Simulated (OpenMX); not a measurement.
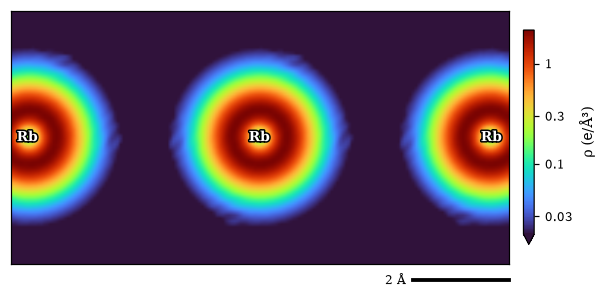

Figure. Rb. Valence electron density on the (101̄) plane of the conventional cell.

Space group P-1; changed on purpose from its base cell (cell strained at random at fixed volume).

These are results of OpenMX, OpenMX Kohn-Sham DFT of a periodic cell, LDA, OpenMX 2013 LDA set, not measurements.

In a pseudopotential calculation such maps are meaningful between the atoms, not at the nuclei.

The calculation's input:

```
from ase.io import read
from ase.calculators.openmx import OpenMX

atoms = read('Rb.cif')

def calculator():
    omx = OpenMX(
        label='Rb',
        command='openmx',
        nohup=True,
        xc='LDA',
        kpts=(7, 7, 7),
        system_currentdirectory='./',
        data_path='./DFT_DATA13',
        level_of_fileout=1,
        definition_of_atomic_species=[['Rb', 'Rb11.0-s2p2d1', 'Rb_CA13']],
        atoms_speciesandcoordinates_unit='Ang',
        atoms_speciesandcoordinates=[['1', 'Rb', '0', '0', '0', 4.5, 4.5]],
        scf_spinpolarization='off',
        scf_electronictemperature=580.226,
        scf_energycutoff=300.0,
        scf_maxiter=100,
        scf_eigenvaluesolver='band',
        scf_mixing_type='rmm-diisk',
        scf_init_mixing_weight=0.05,
        scf_min_mixing_weight=0.001,
        scf_max_mixing_weight=0.3,
        scf_mixing_history=25,
        scf_mixing_startpulay=8,
        scf_criterion=1e-08,
        voronoi_charge=True,
        energy_decomposition=True,
    )
    return omx

atoms.calc = calculator()
print('stress_eV_A3', atoms.get_stress().round(8).tolist())
print('forces_eV_A', atoms.get_forces().round(6).tolist())
print('energy_eV', round(atoms.get_potential_energy(), 6))
```

Launched as:

```sh
python run.py > run.log
```

Below, planes, directions and counts refer to the conventional cell (a = 4.73 Å, b = 4.87 Å, c = 4.88 Å, α = 109.23°, β = 109.40°, γ = 108.28°).

**Interpret the plot.**

Atoms in the plane: Rb.
Rb–Rb (4.87 Å): ρ at the midpoint is about 0.01 e/Å³.
Between the atoms the lowest density in this plane is 0.01 e/Å³.

The OpenMX run behind this took 88 s (wall time) on one thread of Arm Neoverse V1. The host was shared, so the time is rough.
